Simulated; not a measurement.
**Ga4CN4: single-point calculation (part 1 of 2)**

Ga4CN4 (slab, 9 atoms in the cell), computed with DFT PBEsol, scalar-relativistic, plane waves, PAW, PAW set soft_1, spin-polarised.

The structure derives from a Materials Project entry. Figures and captions count atoms from 1; the log counts them from 0 in places.

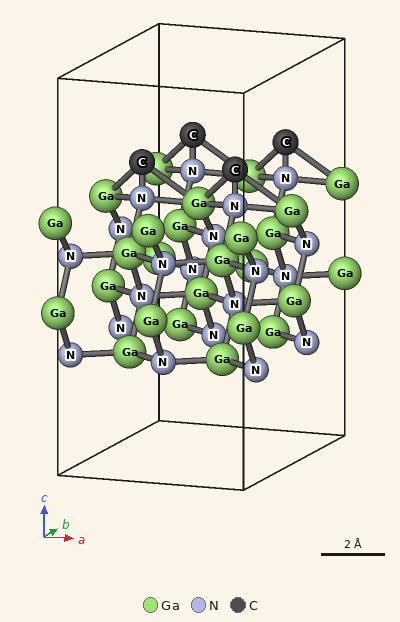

Figure 1. The structure as given in the input (ball-and-stick view of the 2 × 2 repeat of the cell, with the vacuum cut short, seen slightly off an axis). An atom can appear more than once, as a periodic image.

**Summary**

| quantity | value |
| --- | --- |
| outcome | converged |
| electrons treated | 76 |
| free energy | −16728.2282 eV |
| work function, top face | 5.68 eV |
| work function, bottom face | 4.12 eV |
| Fermi energy | 0.418 eV |
| gap on the k-point mesh | none (metallic) |
| net moment of the cell | 0.37 μB |
| integrated absolute moment | 0.43 μB |
| work function (upper face) | 5.68 eV |
| largest force (length of the vector) | 9.767 eV/Å |
| hardware | 2 threads of Arm Neoverse V2, 24 GiB of memory available, shared host |
| wall time | 59 s (CPU time 1.9 min) |
| peak memory | 0.77 GiB |

Warnings of the run: the PAW datasets were made with another functional; the exchange-correlation potential is rough where the density is thin.

**Input**
```yaml
crystal:
  lattice:
    - [3.1808233639, 0.0, 0.0]
    - [0.0, 4.4983635407, 0.0]
    - [0.0, 0.0, 21.7974273702]
  atoms:
    - { symbol: Ga, position: [0.5, 0.5, 0.1835078944] }
    - { symbol: "N", position: [0.0, 0.25, 0.1835078944] }
    - { symbol: Ga, position: [0.0, 0.0, 0.2564711691] }
    - { symbol: "N", position: [0.5, 0.75, 0.2564711691] }
    - { symbol: Ga, position: [0.5, 0.4941215227, 0.3318572234] }
    - { symbol: "N", position: [0.0, 0.2524281737, 0.3313218157] }
    - { symbol: Ga, position: [0.0, 0.9493668018, 0.3931848484] }
    - { symbol: "N", position: [0.5, 0.7485526293, 0.4035993432] }
    - { symbol: C, position: [0.5, 0.7485526293, 0.4577341721], spin: 2.0 }
basis:
  ecutwfc: 420
kpoints:
  mp_grid: { grid: [8, 6, 1] }
hamiltonian:
  xc: pbesol
  pseudopotentials: { kind: paw, paw: { folder: soft_1 } }
scf:
  occupations: { method: gaussian, width: 0.05 }
output:
  forces: true
  eigenvalues: true
  populations: true
  write_density: true
  write_potential: true
  elf: true
  volumetric_format: npy
magnetization:
  spin_polarized: true
efield:
  axis: 3
  dipole_correction: true
  ramp_width: 0.04
```

Launch command:
```bash
dft run input.yaml --threads 2 --pin off --max-ram 6144MiB --backend cpu --events-out ev --progress --plain --runs-dir out
```

**The program's output**
```
Warning: [file] the record states the generating functional pbe (its physics header spells it `PBE`), which answers neither for hamiltonian.xc's functional nor for the pbesol family's — results may be inconsistent (PPs are generated against a specific XC)
Warning: [file] the record states the generating functional pbe (its physics header spells it `PBE`), which answers neither for hamiltonian.xc's functional nor for the pbesol family's — results may be inconsistent (PPs are generated against a specific XC)
Warning: [file] the record states the generating functional pbe (its physics header spells it `PBE`), which answers neither for hamiltonian.xc's functional nor for the pbesol family's — results may be inconsistent (PPs are generated against a specific XC)
Engine: dft, aarch64-unknown-linux-gnu
Pseudopotentials: kind: paw
Pseudopotential: Ga, paw, valence charge 13, recommended cutoff 420 eV (normal), [file]
Pseudopotential: N, paw, valence charge 5, recommended cutoff 420 eV (normal), [file]
Pseudopotential: C, paw, valence charge 4, recommended cutoff 420 eV (normal), [file]
Functional definition: PBEsol
  exchange = pbesol_x
  correlation = pbesol_c
Crystal: 9 atoms, lattice volume = 311.888 Å³
Basis set: ecut = 420 eV, 6101 PW (Γ), exchange–correlation on 48×64×300 points (8 copies of the dense FFT grid, shifted against one another)
Bands: 48, of which v1, the nominal top of the filled ones, is band 38 counted from 1 (37 counted from 0)
Symmetry: 2 space group operations
k-points: 20 of 48 (time reversal used)
Non-local potential: Ga, projectors of the file, l = 0: 2, l = 1: 2, l = 2: 3, l = 3: 1
Non-local potential: N, projectors of the file, l = 0: 2, l = 1: 2, l = 2: 1
Non-local potential: C, projectors of the file, l = 0: 2, l = 1: 2, l = 2: 1
PAW form: soft (Blöchl's): semilocal exchange-correlation on the pseudo side does not see the compensation charge
PAW frozen core: Ga, regenerated for the run's functional, and the local potential with it (the file was generated under x = pbe(κ = 0.804, μ = 0.2195149727645171), c = pbe(β = 0.06672455060314922))
PAW frozen core: N, regenerated for the run's functional, and the local potential with it (the file was generated under x = pbe(κ = 0.804, μ = 0.2195149727645171), c = pbe(β = 0.06672455060314922))
PAW frozen core: C, regenerated for the run's functional, and the local potential with it (the file was generated under x = pbe(κ = 0.804, μ = 0.2195149727645171), c = pbe(β = 0.06672455060314922))
PAW one-centre angular grid: Ga, 590 points (default); XC on 64 Gauss nodes
PAW one-centre angular grid: N, 110 points (default); XC on 64 Gauss nodes
PAW one-centre angular grid: C, 110 points (default); XC on 64 Gauss nodes
Initial density: superposition of atomic densities (neutral atoms: chi_scale 0, normalization atom)
Starting moments: Σ|m| = 2 μB on 1 of 9 sites
Initial wavefunctions: pseudopotential atomic-orbital guess
Functional: x = pbesol(κ = 0.804, μ = 0.12345679012345678), c = pbesol(β = 0.046)
SCF iter   1: F=—  HF=-16736.116968 eV  |F-HF|=—  |Δ(HF+E_count)|=         —  Δρ=4.85e-2 (↑4.30e-2 ↓4.85e-2)  dr2=3.14e1  dr2_m=3.61e-1  M=1.140 μB ∫|m|=1.209 μB  β_m=0.30  ethr=3.10e-3  p=0.000 e·Å  D=2.07e-6 V/Å  ΔV_dip=-0.00 eV  dr2_dipole=3.00e-4  V_vac-E_F(+/−)=6.30/6.30 eV  ⟨swp⟩=8.5  Hψ=8823  notcnv=0  defer=11
efield: sawtooth ramp at fractional position 0.8006 (placed from the atoms, in the widest stretch of the axis that holds none; the zero of the levels goes with the place), width 0.0400; the density the first Hamiltonian is built on has a dipole p = 0.000 e·Å; the dipole correction subtracts the counter field D = 2.07e-6 V/Å, which shifts the + side's vacuum level by -0.00 eV against the − side's; the planar-averaged density in the ramp window peaks in size at 3.3e-6 e/Å³
preconditioner: auto → LDOS  [metal: Δε(μ)=0.000 eV  Ē_g=15.315 eV  σ=0.050 eV  W_gap=0.00  n_scr=46 (ndim 8)  ℏωp=18.3 eV  f_vac=0.597  D(μ)=6.22/eV (n_scr^D=30)]
spin=Collinear: LDOS preconditioning applied to the charge; magnetization (m = ρ↑ − ρ↓) channel mixes plain (no charge-response kernel on spin).
SCF iter   2: F=—  HF=-16730.317144 eV  |F-HF|=—  |Δ(HF+E_count)|=    5.80e0  Δρ=2.97e-2 (↑2.45e-2 ↓2.97e-2)  dr2=1.00e1  dr2_m=2.69e-1  M=0.871 μB ∫|m|=0.956 μB  β_m=0.30  ethr=3.10e-3  p=-0.048 e·Å  D=-2.76e-2 V/Å  ΔV_dip=0.60 eV  dr2_dipole=1.21e-2  V_vac-E_F(+/−)=6.08/5.48 eV  ⟨swp⟩=3.0  Hψ=4219  notcnv=0  defer=164  κ⁻¹=1.0e0(r=1)
SCF iter   3: F=—  HF=-16728.128146 eV  |F-HF|=—  |Δ(HF+E_count)|=    2.19e0  Δρ=1.71e-2 (↑1.47e-2 ↓1.71e-2)  dr2=1.66e0  dr2_m=2.33e-1  M=0.640 μB ∫|m|=0.714 μB  β_m=0.30  ethr=3.10e-3  p=-0.111 e·Å  D=-6.46e-2 V/Å  ΔV_dip=1.41 eV  dr2_dipole=1.29e-2  V_vac-E_F(+/−)=5.86/4.46 eV  ⟨swp⟩=3.0  Hψ=4180  notcnv=0  defer=162  κ⁻¹=5.0e-2(r=2)
SCF iter   4: F=—  HF=-16727.960214 eV  |F-HF|=—  |Δ(HF+E_count)|=   1.68e-1  Δρ=1.14e-2 (↑1.07e-2 ↓1.14e-2)  dr2=4.33e-1  dr2_m=1.70e-1  M=0.470 μB ∫|m|=0.555 μB  β_m=0.30  ethr=2.19e-3  p=-0.133 e·Å  D=-7.70e-2 V/Å  ΔV_dip=1.68 eV  dr2_dipole=9.54e-5  V_vac-E_F(+/−)=5.77/4.09 eV  ⟨swp⟩=2.6  Hψ=2671  notcnv=0  defer=172  κ⁻¹=5.7e-3(r=3)
SCF iter   5: F=—  HF=-16728.045116 eV  |F-HF|=—  |Δ(HF+E_count)|=   8.49e-2  Δρ=7.81e-3 (↑7.81e-3 ↓7.79e-3)  dr2=1.62e-1  dr2_m=1.17e-1  M=0.385 μB ∫|m|=0.447 μB  β_m=0.30  ethr=5.70e-4  p=-0.129 e·Å  D=-7.47e-2 V/Å  ΔV_dip=1.63 eV  dr2_dipole=8.52e-3  V_vac-E_F(+/−)=5.74/4.11 eV  ⟨swp⟩=2.8  Hψ=2921  notcnv=0  defer=175  κ⁻¹=3.6e-3(r=4)
SCF iter   6: F=—  HF=-16728.116226 eV  |F-HF|=—  |Δ(HF+E_count)|=   7.11e-2  Δρ=5.81e-3 (↑5.81e-3 ↓5.76e-3)  dr2=8.05e-2  dr2_m=7.37e-2  M=0.375 μB ∫|m|=0.417 μB  β_m=0.30  ethr=2.13e-4  p=-0.126 e·Å  D=-7.33e-2 V/Å  ΔV_dip=1.60 eV  dr2_dipole=5.63e-3  V_vac-E_F(+/−)=5.75/4.15 eV  ⟨swp⟩=2.0  Hψ=2142  notcnv=0  defer=172  κ⁻¹=4.7e-4(r=5)
SCF iter   7: F=—  HF=-16728.160468 eV  |F-HF|=—  |Δ(HF+E_count)|=   4.42e-2  Δρ=4.09e-3 (↑4.09e-3 ↓4.00e-3)  dr2=7.42e-3  dr2_m=4.56e-2  M=0.375 μB ∫|m|=0.413 μB  β_m=0.30  ethr=1.06e-4  p=-0.127 e·Å  D=-7.37e-2 V/Å  ΔV_dip=1.61 eV  dr2_dipole=8.81e-5  V_vac-E_F(+/−)=5.73/4.12 eV  ⟨swp⟩=2.3  Hψ=2878  notcnv=0  defer=172  κ⁻¹=4.4e-5(r=6)
SCF iter   8: F=—  HF=-16728.181255 eV  |F-HF|=—  |Δ(HF+E_count)|=   2.08e-2  Δρ=3.26e-3 (↑3.26e-3 ↓3.18e-3)  dr2=1.79e-3  dr2_m=2.92e-2  M=0.374 μB ∫|m|=0.404 μB  β_m=0.88  ethr=9.76e-6  p=-0.126 e·Å  D=-7.32e-2 V/Å  ΔV_dip=1.60 eV  dr2_dipole=1.91e-5  V_vac-E_F(+/−)=5.73/4.13 eV  ⟨swp⟩=2.0  Hψ=3136  notcnv=0  defer=172
Mixer restart at iter 8: flushing history
spin-set hold released at iteration 8 (site moments contracting): the magnetisation degrees of freedom join the quasi-Newton model from the next iteration; the mixer history was flushed
SCF iter   9: F=—  HF=-16728.211829 eV  |F-HF|=—  |Δ(HF+E_count)|=   3.06e-2  Δρ=1.52e-3 (↑1.52e-3 ↓1.39e-3)  dr2=9.78e-4  dr2_m=5.83e-3  M=0.372 μB ∫|m|=0.387 μB  β_m=0.42  ethr=2.35e-6  p=-0.126 e·Å  D=-7.30e-2 V/Å  ΔV_dip=1.59 eV  dr2_dipole=1.52e-6  V_vac-E_F(+/−)=5.73/4.14 eV  ⟨swp⟩=3.0  Hψ=3991  notcnv=0  defer=172
density mixer auto → msr1: a metal under ldos (density of states about μ 0.61 of a free-electron gas's, 46 screened modes)
SCF iter  10: F=—  HF=-16728.223075 eV  |F-HF|=—  |Δ(HF+E_count)|=   1.12e-2  Δρ=6.36e-4 (↑6.36e-4 ↓5.38e-4)  dr2=2.86e-4  dr2_m=9.24e-4  M=0.371 μB ∫|m|=0.388 μB  β_m=0.71  ethr=1.29e-6  p=-0.126 e·Å  D=-7.29e-2 V/Å  ΔV_dip=1.59 eV  dr2_dipole=1.90e-5  V_vac-E_F(+/−)=5.72/4.14 eV  ⟨swp⟩=3.0  Hψ=4277  notcnv=0  defer=172
SCF iter  11: F=—  HF=-16728.227626 eV  |F-HF|=—  |Δ(HF+E_count)|=   4.55e-3  Δρ=2.30e-4 (↑1.99e-4 ↓2.30e-4)  dr2=7.85e-5  dr2_m=1.23e-4  M=0.373 μB ∫|m|=0.412 μB  β_m=0.86  ethr=3.77e-7  p=-0.124 e·Å  D=-7.21e-2 V/Å  ΔV_dip=1.57 eV  dr2_dipole=1.90e-5  V_vac-E_F(+/−)=5.70/4.13 eV  ⟨swp⟩=3.0  Hψ=3879  notcnv=0  defer=173
SCF iter  12: F=—  HF=-16728.228127 eV  |F-HF|=—  |Δ(HF+E_count)|=   5.01e-4  Δρ=1.13e-4 (↑1.13e-4 ↓6.40e-5)  dr2=6.75e-5  dr2_m=1.60e-5  M=0.374 μB ∫|m|=0.424 μB  β_m=0.80  ethr=1.03e-7  p=-0.124 e·Å  D=-7.17e-2 V/Å  ΔV_dip=1.56 eV  dr2_dipole=4.98e-6  V_vac-E_F(+/−)=5.69/4.12 eV  ⟨swp⟩=3.0  Hψ=3644  notcnv=0  defer=173
SCF iter  13: F=—  HF=-16728.228169 eV  |F-HF|=—  |Δ(HF+E_count)|=   4.26e-5  Δρ=3.15e-5 (↑3.15e-5 ↓3.13e-5)  dr2=7.73e-6  dr2_m=1.81e-6  M=0.374 μB ∫|m|=0.429 μB  β_m=0.78  ethr=8.88e-8  p=-0.123 e·Å  D=-7.15e-2 V/Å  ΔV_dip=1.56 eV  dr2_dipole=6.81e-7  V_vac-E_F(+/−)=5.68/4.12 eV  ⟨swp⟩=2.0  Hψ=3277  notcnv=0  defer=173
SCF iter  14: F=—  HF=-16728.228175 eV  |F-HF|=—  |Δ(HF+E_count)|=   5.38e-6  Δρ=1.28e-5 (↑1.14e-5 ↓1.28e-5)  dr2=8.71e-7  dr2_m=2.39e-7  M=0.374 μB ∫|m|=0.430 μB  β_m=0.76  ethr=1.02e-8  p=-0.123 e·Å  D=-7.15e-2 V/Å  ΔV_dip=1.56 eV  dr2_dipole=7.11e-8  V_vac-E_F(+/−)=5.68/4.12 eV  ⟨swp⟩=2.4  Hψ=3292  notcnv=0  defer=173
SCF iter  15: F=—  HF=-16728.228175 eV  |F-HF|=—  |Δ(HF+E_count)|=   5.84e-7  Δρ=5.07e-6 (↑5.02e-6 ↓5.07e-6)  dr2=1.25e-7  dr2_m=3.84e-8  M=0.374 μB ∫|m|=0.431 μB  β_m=0.73  ethr=1.15e-9  p=-0.123 e·Å  D=-7.15e-2 V/Å  ΔV_dip=1.56 eV  dr2_dipole=2.47e-9  V_vac-E_F(+/−)=5.68/4.12 eV  ⟨swp⟩=3.2  Hψ=4043  notcnv=0  defer=173
SCF iter  16: F=—  HF=-16728.228175 eV  |F-HF|=—  |Δ(HF+E_count)|=   7.92e-8  Δρ=1.81e-6 (↑1.81e-6 ↓1.78e-6)  dr2=1.57e-8  dr2_m=6.99e-9  M=0.374 μB ∫|m|=0.431 μB  β_m=0.74  ethr=1.32e-10  p=-0.123 e·Å  D=-7.14e-2 V/Å  ΔV_dip=1.56 eV  dr2_dipole=2.73e-10  V_vac-E_F(+/−)=5.68/4.12 eV  ⟨swp⟩=22.2  Hψ=18418  notcnv=0
SCF iter  17: F=—  HF=-16728.228175 eV  |F-HF|=—  |Δ(HF+E_count)|=   3.01e-8  Δρ=7.82e-7 (↑6.17e-7 ↓7.82e-7)  dr2=1.51e-9  dr2_m=1.12e-9  M=0.374 μB ∫|m|=0.431 μB  β_m=0.78  ethr=2.06e-11  p=-0.123 e·Å  D=-7.15e-2 V/Å  ΔV_dip=1.56 eV  dr2_dipole=2.71e-12  V_vac-E_F(+/−)=5.68/4.12 eV  ⟨swp⟩=10.4  Hψ=13089  notcnv=0
SCF iter  18: F=—  HF=-16728.228175 eV  |F-HF|=—  |Δ(HF+E_count)|=   4.62e-9  Δρ=2.94e-7 (↑2.94e-7 ↓2.56e-7)  dr2=3.52e-10  dr2_m=1.44e-10  M=0.374 μB ∫|m|=0.431 μB  β_m=0.76  ethr=1.99e-12  p=-0.123 e·Å  D=-7.15e-2 V/Å  ΔV_dip=1.56 eV  dr2_dipole=2.70e-12  V_vac-E_F(+/−)=5.68/4.12 eV  ⟨swp⟩=9.0  Hψ=11883  notcnv=0
SCF iter  19: F=-16728.228175 eV  HF=-16728.228175 eV  |F-HF|=1.13e-10  |Δ(HF+E_count)|=  5.06e-10  Δρ=1.11e-7 (↑1.08e-7 ↓1.11e-7)  dr2=2.79e-11  dr2_m=2.88e-11  M=0.374 μB ∫|m|=0.431 μB  ethr=1.00e-12  p=-0.123 e·Å  D=-7.14e-2 V/Å  ΔV_dip=1.56 eV  dr2_dipole=8.59e-13  V_vac-E_F(+/−)=5.68/4.12 eV  ⟨swp⟩=7.5  Hψ=10945  notcnv=0
SCF 1 converged in 19 iterations: F = -16728.228175 eV  dr2 = 2.79e-11
  greatest PAW one-centre occupation: 0.996 electrons in one spin orbital (limit 2), on the Ga atom at site 6 (counted from 0), in its partial waves of l = 2
```

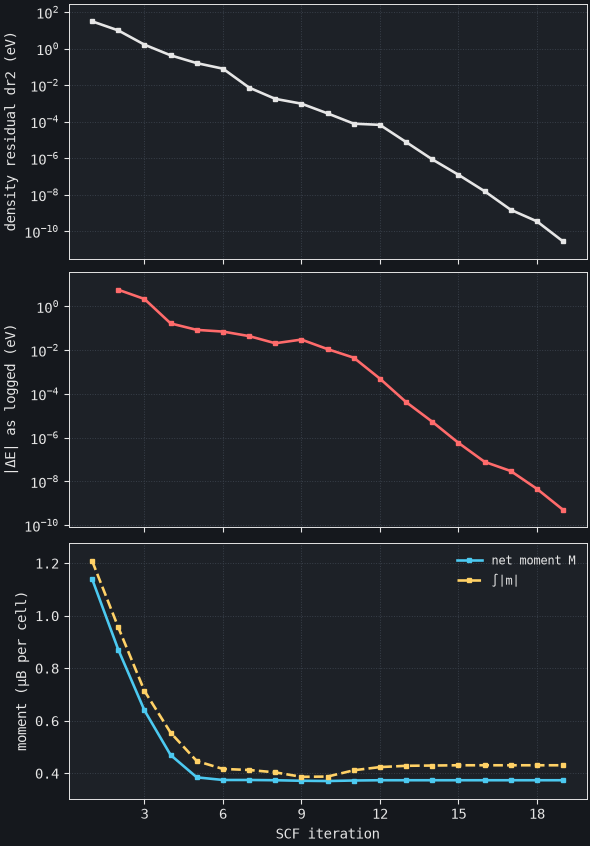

Figure 2. Convergence of the self-consistent field: density residual dr2, size of the energy change and magnetic moment against the SCF iteration. The residual falls at every step. The net moment goes from 1.1 to 0.4 μB per cell.
